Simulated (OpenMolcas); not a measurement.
## Run report: Cr³⁺, multiconfigurational calculation

- system: Cr³⁺, among 4 point charges of −2.5 e at 2.11 Å, tetrahedron (Td), whose field is part of the energies.
- method: state-averaged CASSCF, active space 3 electrons in the shell 3d, basis ANO-RCC-VDZP, DKH2 scalar Hamiltonian, spin-orbit coupling by RASSI with atomic mean-field integrals (OpenMolcas)

## Input
```
&GATEWAY
Coord
1

Cr 0.0 0.0 0.0
Basis=ANO-RCC-VDZP
Group=NoSym
NoMove
AngMom=0.0 0.0 0.0
AMFI
XField
4 Angstrom 0
1.218209 1.218209 1.218209 -2.500000
1.218209 -1.218209 -1.218209 -2.500000
-1.218209 1.218209 -1.218209 -2.500000
-1.218209 -1.218209 1.218209 -2.500000
&SEWARD
&RASSCF
FileOrb=start.orb
Symmetry=1
Spin=4
nActEl=3 0 0
Inactive=9
Ras2=5
CIRoot=10 10 1
SDav=10
CIMx=300
Iter=120 100
PrWF=0.3
OrbListing=Nothing
MaxOrb=0
>>> COPY $Project.JobIph JOB001
&RASSCF
FileOrb=start.orb
Symmetry=1
Spin=2
nActEl=3 0 0
Inactive=9
Ras2=5
CIRoot=40 40 1
SDav=40
CIMx=300
Iter=120 100
PrWF=0.3
OrbListing=Nothing
MaxOrb=0
>>> COPY $Project.JobIph JOB002
&RASSI
NrOfJobIphs=2 10 40
1 2 3 4 5 6 7 8 9 10
1 2 3 4 5 6 7 8 9 10 11 12 13 14 15 16 17 18 19 20 21 22 23 24 25 26 27
28 29 30 31 32 33 34 35 36 37 38 39 40
IphNames
JOB001
JOB002
EJob
SpinOrbit
DIPRint=1.0
SOCoupling=1000.0
Subsets=2
Property=9
'ANGMOM' 1 'ANGMOM' 2 'ANGMOM' 3 'MLTPL  1' 1 'MLTPL  1' 2 'MLTPL  1' 3
'AMFI' 1 'AMFI' 2 'AMFI' 3
SOProperty=3
'ANGMOM' 1 'ANGMOM' 2 'ANGMOM' 3
```

The file start.orb holds starting orbitals from an earlier step. A driver script formed the levels outside the program, from RASSI's spin-orbit matrix and the active-space energies, averaged over the components of each term or state.

Launched with:
```bash
OMP_NUM_THREADS=1 MOLCAS_MEM=1689 MOLCAS_PROJECT=a pymolcas a.inp > a.log  # once for each step of the input, in one work folder
```

## Log (extracts)
```
--- SEWARD ---
Basis set label: CR.ANO-RCC...5S4P2D1F.

      Electronic valence basis set:
      ------------------
      Associated Effective Charge  24.000000 au
      Associated Actual Charge     24.000000 au
      Nuclear Model: Point charge

      Shell  nPrim  nBasis  Cartesian Spherical Contaminant
         s      21       5        X
         p      15       4        X
         d      10       2                 X
         f       6       1                 X
                  Relativistic Douglas-Kroll-Hess integrals:
                    - DKH order of Hamiltonian: 2
                    - DKH order of Properties : 0
                  Atomic mean-field integrals
--- RASSCF ---
Wave function specifications:
      -----------------------------

      Number of closed shell electrons          18
      Number of electrons in active shells       3
      Max number of holes in RAS1 space          0
      Max nr of electrons in RAS3 space          0
      Number of inactive orbitals                9
      Number of active orbitals                  5
      Number of secondary orbitals              20
      Spin quantum number                      1.5
      State symmetry                             1
Orbital specifications:
      -----------------------

      Symmetry species                           1
                                                 a
      Frozen orbitals                            0
      Inactive orbitals                          9
      Active orbitals                            5
      RAS1 orbitals                              0
      RAS2 orbitals                              5
      RAS3 orbitals                              0
      Secondary orbitals                        20
      Deleted orbitals                           0
      Number of basis functions                 34
      Number of CSFs                            10
      Number of root(s) required                10
      Iter CI   SX   CI       RASSCF       Energy    max ROT     max BLB   max BLB  Level Ln srch  Step   QN
          iter iter root      energy       change     param      element    value   shift minimum  type update
 Nr of preliminary CI iterations:   1
      Total energies have been shifted. Add                -1000.00 au
        1   1    7    0   -55.01483351    0.00E+00  -2.18E-01*   8  21 1 -3.80E-01*  0.05   0.00    SX    NO
        2   1    8    0   -55.24238161   -2.28E-01*  5.03E-02    9  22 1  2.13E-01*  0.35   0.00    SX    NO
        3   1    7    0   -55.26330673   -2.09E-02*  2.49E-02    7  20 1 -4.76E-02*  0.23   0.00    SX    NO
        4   1    7    0   -55.26548984   -2.18E-03*  8.67E-03    9  22 1  2.48E-02*  0.27   0.00    SX    NO
        5   1    7    0   -55.26585999   -3.70E-04* -2.66E-03    8  21 1 -8.89E-03*  0.26   0.72    QN   YES
        6   1    5    0   -55.26592836   -6.84E-05* -7.65E-05    9  10 1  1.75E-04*  0.26   1.01    QN   YES
        7   1    5    0   -55.26592843   -6.91E-08*  2.52E-05    9  10 1  6.42E-05   0.26   1.34    QN   YES
        8   1    4    0   -55.26592843   -6.63E-09  -2.37E-06    9  10 1  6.65E-06   0.26   1.04    QN   YES
      Convergence after  8 iterations
        9   1    4    0   -55.26592843   -9.44E-11  -2.37E-06    6  16 1 -1.48E-06   0.26   1.04    QN   YES
      Natural orbitals and occupation numbers for root  1
      sym 1:   0.862466   0.137534   1.000000   0.137534   0.862466
      Natural orbitals and occupation numbers for root  2
      sym 1:   0.136184   0.863816   0.863816   0.136184   1.000000
      Natural orbitals and occupation numbers for root  3
      sym 1:   0.169310   0.830690   0.830690   0.169310   1.000000
::    RASSCF root number  1 Total energy:  -1055.29444140
::    RASSCF root number  2 Total energy:  -1055.29444140
::    RASSCF root number  3 Total energy:  -1055.29444140
::    RASSCF root number  4 Total energy:  -1055.28797353
::    RASSCF root number  5 Total energy:  -1055.28797353
::    RASSCF root number  6 Total energy:  -1055.28797353
::    RASSCF root number  7 Total energy:  -1055.28001252
::    RASSCF root number  8 Total energy:  -1055.21067568
::    RASSCF root number  9 Total energy:  -1055.21067568
::    RASSCF root number 10 Total energy:  -1055.21067568
--- RASSCF ---
Wave function specifications:
      -----------------------------

      Number of closed shell electrons          18
      Number of electrons in active shells       3
      Max number of holes in RAS1 space          0
      Max nr of electrons in RAS3 space          0
      Number of inactive orbitals                9
      Number of active orbitals                  5
      Number of secondary orbitals              20
      Spin quantum number                      0.5
      State symmetry                             1
Orbital specifications:
      -----------------------

      Symmetry species                           1
                                                 a
      Frozen orbitals                            0
      Inactive orbitals                          9
      Active orbitals                            5
      RAS1 orbitals                              0
      RAS2 orbitals                              5
      RAS3 orbitals                              0
      Secondary orbitals                        20
      Deleted orbitals                           0
      Number of basis functions                 34
      Number of CSFs                            40
      Number of root(s) required                40
      Iter CI   SX   CI       RASSCF       Energy    max ROT     max BLB   max BLB  Level Ln srch  Step   QN
          iter iter root      energy       change     param      element    value   shift minimum  type update
 Nr of preliminary CI iterations:   1
      Total energies have been shifted. Add                -1000.00 au
        1   1    6    0   -55.15115362    0.00E+00  -1.70E-02   12  25 1 -1.35E-02*  0.26   0.00    SX    NO
        2   1    7    0   -55.15222974   -1.08E-03*  2.54E-03    7  20 1 -1.52E-02*  0.24   0.00    SX    NO
        3   1    6    0   -55.15233034   -1.01E-04*  2.04E-03    7  20 1  3.18E-03*  0.25   0.00    SX    NO
        4   1    6    0   -55.15234413   -1.38E-05* -6.33E-04    7  20 1 -1.99E-03*  0.24   0.00    SX    NO
        5   1    6    0   -55.15234632   -2.19E-06*  2.20E-04    7  20 1  6.87E-04*  0.24   0.71    QN   YES
        6   1    4    0   -55.15234676   -4.48E-07*  8.93E-06    6  16 1 -2.18E-05   0.24   1.01    QN   YES
        7   1    4    0   -55.15234676   -9.21E-10   1.94E-06    6  16 1 -5.82E-06   0.24   1.28    QN   YES
      Convergence after  7 iterations
        8   1    4    0   -55.15234676   -5.09E-11   1.94E-06    8  10 1 -3.47E-07   0.24   1.28    QN   YES
      Natural orbitals and occupation numbers for root  1
      sym 1:   0.298499   0.222066   1.368796   0.307187   0.803452
      Natural orbitals and occupation numbers for root  2
      sym 1:   0.253335   0.329769   0.803452   0.244648   1.368796
      Natural orbitals and occupation numbers for root  3
      sym 1:   0.465643   0.501106   0.760669   0.481031   0.791551
::    RASSCF root number  1 Total energy:  -1055.21363714
::    RASSCF root number  2 Total energy:  -1055.21363714
::    RASSCF root number  3 Total energy:  -1055.21185120
::    RASSCF root number  4 Total energy:  -1055.21185120
::    RASSCF root number  5 Total energy:  -1055.21185120
::    RASSCF root number  6 Total energy:  -1055.21033048
::    RASSCF root number  7 Total energy:  -1055.21033048
::    RASSCF root number  8 Total energy:  -1055.21033048
::    RASSCF root number  9 Total energy:  -1055.20800373
::    RASSCF root number 10 Total energy:  -1055.18737101
::    RASSCF root number 11 Total energy:  -1055.18737101
::    RASSCF root number 12 Total energy:  -1055.18737101
::    RASSCF root number 13 Total energy:  -1055.18489853
::    RASSCF root number 14 Total energy:  -1055.18489853
::    RASSCF root number 15 Total energy:  -1055.18489853
::    RASSCF root number 16 Total energy:  -1055.18430212
::    RASSCF root number 17 Total energy:  -1055.18430212
::    RASSCF root number 18 Total energy:  -1055.18430212
::    RASSCF root number 19 Total energy:  -1055.18301938
::    RASSCF root number 20 Total energy:  -1055.18301938
::    RASSCF root number 21 Total energy:  -1055.17802820
::    RASSCF root number 22 Total energy:  -1055.17802820
::    RASSCF root number 23 Total energy:  -1055.17802820
::    RASSCF root number 24 Total energy:  -1055.17375257
::    RASSCF root number 25 Total energy:  -1055.17375257
::    RASSCF root number 26 Total energy:  -1055.17208145
::    RASSCF root number 27 Total energy:  -1055.17208145
::    RASSCF root number 28 Total energy:  -1055.17208145
::    RASSCF root number 29 Total energy:  -1055.10715209
::    RASSCF root number 30 Total energy:  -1055.10715209
--- RASSI ---
SPIN-FREE ENERGIES:
  (Shifted by EMIN (a.u.) =      -1055.2944413954)

 SF State       Relative EMIN(au)   Rel lowest level(eV)    D:o, cm**(-1)      L_eff

     1             0.0000000000        0.0000000000              0.0000         3.0
     2             0.0000000000        0.0000000000              0.0000         3.0
     3             0.0000000000        0.0000000000              0.0000         3.0
     4             0.0064678616        0.1759994803           1419.5315         3.0
     5             0.0064678616        0.1759994803           1419.5315         3.0
     6             0.0064678616        0.1759994803           1419.5315         3.0
     7             0.0144288746        0.3926296786           3166.7719         3.0
    11             0.0808042530        2.1987957381          17734.4836         4.0
    12             0.0808042530        2.1987957381          17734.4836         4.0
    13             0.0825901954        2.2473937064          18126.4527         4.0
    14             0.0825901954        2.2473937064          18126.4527         4.0
    15             0.0825901954        2.2473937064          18126.4527         4.0
    10             0.0837657169        2.2793812769          18384.4498         1.0
     8             0.0837657169        2.2793812769          18384.4498         1.0
     9             0.0837657169        2.2793812769          18384.4498         1.0
    16             0.0841109140        2.2887745686          18460.2118         4.0
    17             0.0841109140        2.2887745686          18460.2118         4.0
    18             0.0841109140        2.2887745686          18460.2118         4.0
    19             0.0864376623        2.3520886141          18970.8741         4.0
    20             0.1070703861        2.9135336319          23499.2335         3.0
    21             0.1070703861        2.9135336319          23499.2335         3.0
    22             0.1070703861        2.9135336319          23499.2335         3.0
    23             0.1095428702        2.9808133502          24041.8810         4.9
    24             0.1095428702        2.9808133502          24041.8810         4.9
    25             0.1095428702        2.9808133502          24041.8810         4.9
    26             0.1101392790        2.9970424624          24172.7777         4.7
    27             0.1101392790        2.9970424624          24172.7777         4.7
    28             0.1101392790        2.9970424624          24172.7777         4.7
    29             0.1114220194        3.0319476059          24454.3066         4.9
    30             0.1114220194        3.0319476059          24454.3066         4.9
    31             0.1164131988        3.1677645157          25549.7439         4.0
    32             0.1164131988        3.1677645157          25549.7439         4.0
    33             0.1164131988        3.1677645157          25549.7439         4.0
    34             0.1206888250        3.2841102329          26488.1354         2.2
    35             0.1206888250        3.2841102329          26488.1354         2.2
    36             0.1223599475        3.3295837919          26854.9044         2.5
    37             0.1223599475        3.3295837919          26854.9044         2.5
    38             0.1223599475        3.3295837919          26854.9044         2.5
    39             0.1872893036        5.0964015802          41105.2509         3.0
    40             0.1872893036        5.0964015802          41105.2509         3.0
Eigenvalues of complex Hamiltonian:
   -----------------------------------
  (Shifted by EMIN (a.u.) =      -1055.2944413954)

 SO State       Relative EMIN(au)   Rel lowest level(eV)    D:o, cm**(-1)     J-value

     1            -0.0014985672        0.0000000000              0.0000         1.7
     2            -0.0014985672        0.0000000000              0.0000         1.9
     3            -0.0014985672        0.0000000000              0.0000         1.9
     4            -0.0014985672        0.0000000000              0.0000         1.8
     5            -0.0011228916        0.0102226540             82.4513         2.2
     6            -0.0011228916        0.0102226540             82.4513         2.2
     7             0.0003594241        0.0505585198            407.7820         2.7
     8             0.0003594241        0.0505585198            407.7820         2.8
     9             0.0003594241        0.0505585198            407.7820         2.8
    10             0.0003594241        0.0505585198            407.7820         3.0
    11             0.0015385861        0.0826451525            666.5781         3.4
    12             0.0015385861        0.0826451525            666.5781         3.4
    13             0.0059623200        0.2030210851           1637.4755         2.6
    14             0.0059623200        0.2030210851           1637.4755         2.6
    15             0.0060834105        0.2063161246           1664.0518         2.6
    16             0.0060834105        0.2063161246           1664.0518         2.7
    17             0.0060834105        0.2063161246           1664.0518         2.5
    18             0.0060834105        0.2063161246           1664.0518         2.5
    19             0.0068873290        0.2281918622           1840.4915         3.0
    20             0.0068873290        0.2281918622           1840.4915         3.0
    21             0.0072125604        0.2370418577           1911.8715         3.0
    22             0.0072125604        0.2370418577           1911.8715         3.5
    23             0.0072125604        0.2370418577           1911.8715         3.6
    24             0.0072125604        0.2370418577           1911.8715         2.9
    25             0.0147451817        0.4420149265           3565.0908         2.8
    26             0.0147451817        0.4420149265           3565.0908         3.3
    27             0.0147451817        0.4420149265           3565.0908         3.3
    28             0.0147451817        0.4420149265           3565.0908         2.8
    29             0.0803766392        2.2279378673          17969.5308         2.8
    30             0.0803766392        2.2279378673          17969.5308         2.9
    31             0.0803766392        2.2279378673          17969.5308         3.2
    32             0.0803766392        2.2279378673          17969.5308         3.2
    33             0.0815893930        2.2609385780          18235.6994         2.8
    34             0.0815893930        2.2609385780          18235.6994         2.8
    35             0.0825292521        2.2865134479          18441.9747         0.4
    36             0.0825292521        2.2865134479          18441.9747         0.4
    37             0.0830392290        2.3003906256          18553.9017         1.4
    38             0.0830392290        2.3003906256          18553.9017         1.3
    39             0.0830392290        2.3003906256          18553.9017         1.2
    40             0.0830392290        2.3003906256          18553.9017         1.1
    41             0.0831148346        2.3024479597          18570.4952         3.6
Weights of the five most important spin-orbit-free states for each spin-orbit state.

 SO State  Total energy (au)           Spin-free states, spin, and weights
 -------------------------------------------------------------------------------------------------------
    1        -0.001499       3 1.5  0.5800    2 1.5  0.2154    1 1.5  0.1514    5 1.5  0.0202    6 1.5  0.0185
    2        -0.001499       1 1.5  0.4789    3 1.5  0.3880    2 1.5  0.0799    6 1.5  0.0247    4 1.5  0.0167
    3        -0.001499       2 1.5  0.4545    1 1.5  0.3461    3 1.5  0.1462    5 1.5  0.0197    4 1.5  0.0189
    4        -0.001499       2 1.5  0.5126    1 1.5  0.2860    3 1.5  0.1482    4 1.5  0.0205    5 1.5  0.0191
    5        -0.001123       3 1.5  0.3293    1 1.5  0.3293    2 1.5  0.3293    6 1.5  0.0039    4 1.5  0.0039
    6        -0.001123       2 1.5  0.3293    3 1.5  0.3293    1 1.5  0.3293    6 1.5  0.0039    5 1.5  0.0039
    7         0.000359       2 1.5  0.5764    3 1.5  0.2108    1 1.5  0.1696    5 1.5  0.0156    4 1.5  0.0153
    8         0.000359       3 1.5  0.5688    1 1.5  0.2765    2 1.5  0.1115    6 1.5  0.0155    5 1.5  0.0147
    9         0.000359       2 1.5  0.5196    1 1.5  0.3644    3 1.5  0.0728    4 1.5  0.0160    5 1.5  0.0138
   10         0.000359       1 1.5  0.4652    3 1.5  0.4234    2 1.5  0.0682    6 1.5  0.0166    4 1.5  0.0132
   11         0.001539       2 1.5  0.3266    1 1.5  0.3266    3 1.5  0.3266    6 1.5  0.0066    4 1.5  0.0066
   12         0.001539       1 1.5  0.3266    3 1.5  0.3266    2 1.5  0.3266    6 1.5  0.0066    4 1.5  0.0066
```

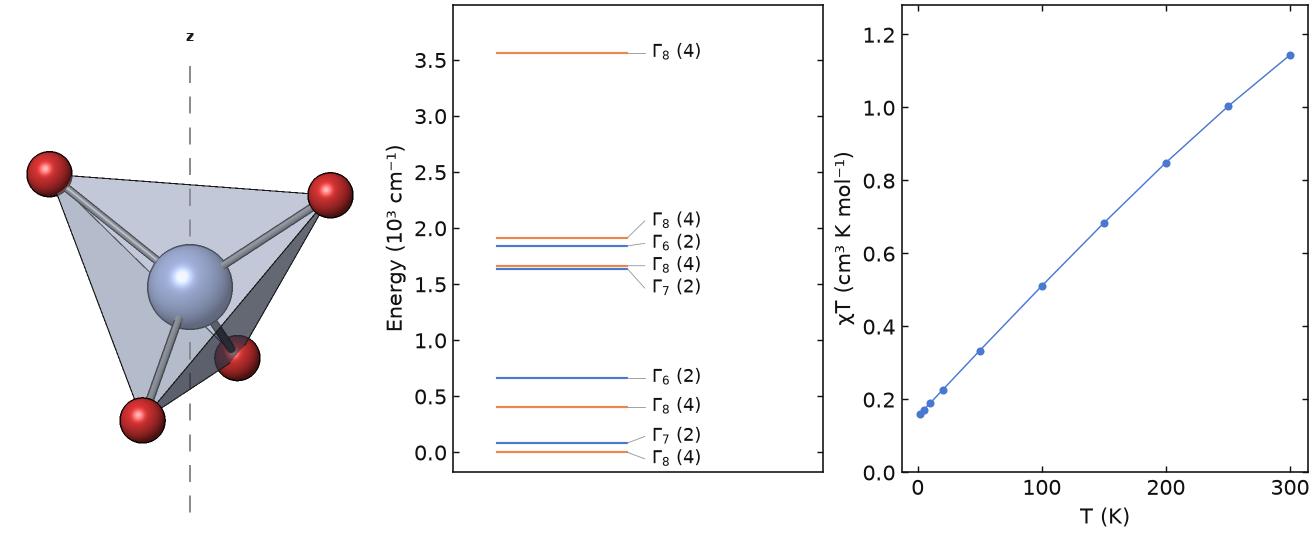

Figure 1. Cr³⁺ (3d³) among 4 point charges of −2.5 e at 2.11 Å, arranged as: tetrahedron (Td), with its levels and susceptibility. Labels give the representation in O, Td, D4 or D3 as the site allows (double group for half-integer spin) where it could be assigned and, in brackets, the degeneracy; spin-free states, where drawn, share the zero of the spin-orbit levels. Powder susceptibility by Van Vleck's formula. The ground level is Γ₈, 4-fold degenerate, 100 % from states of spin multiplicity 4. The next level lies at 82 cm⁻¹ (Γ₇). χT is 0.161 cm³ K mol⁻¹ at 2 K and 1.14 at 300 K, an effective moment of 3.02 μB.

## Summary

| quantity | value |
| --- | --- |
| outcome | converged |
| energy of the lowest spin-free term | −1055.29444 hartree |
| energy of the lowest spin-orbit level | −1055.29594 hartree |
| largest spread among components of a term | 0.0 cm⁻¹ |
| hardware | 1 thread of Arm Neoverse V1, 24 GiB of memory available, shared host |
| wall time | 11 s |

## Remarks

Without dynamic correlation the splittings between terms come out too large, often by 20 to 50 %. Caveats: point charges lack covalency, field too small at true ligand charges.
